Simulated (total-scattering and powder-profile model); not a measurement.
# Lines and peaks in the powder pattern of CdF₂

CdF₂ in the cubic space group Fm3̄m, a = 5.388 Å. The scan is simulated, not measured: kinematic lines for Co Kα₁ and Kα₂ radiation, an instrument's peak width, crystallites of 40 nm, a background and counting noise; each point is the mean of 11 steps.

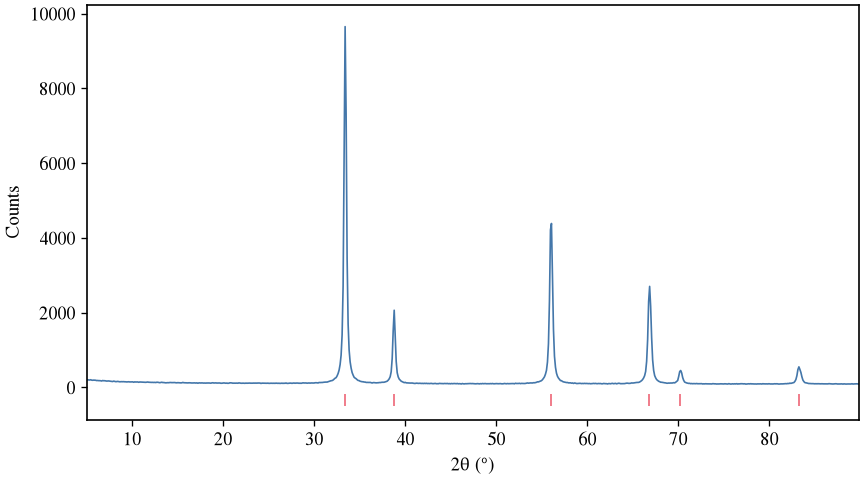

The ticks mark the lines that reach 0.4 % of the strongest; all six that reach 3 % of the strongest form maxima of their own. The highest peak, at 33.45°, is (111) with d = 3.111 Å. Kα₂ sets a second peak of half the height beside each line, 0.22° higher for (400) at 83.2°, where a line is 0.36° wide, so that the two merge.
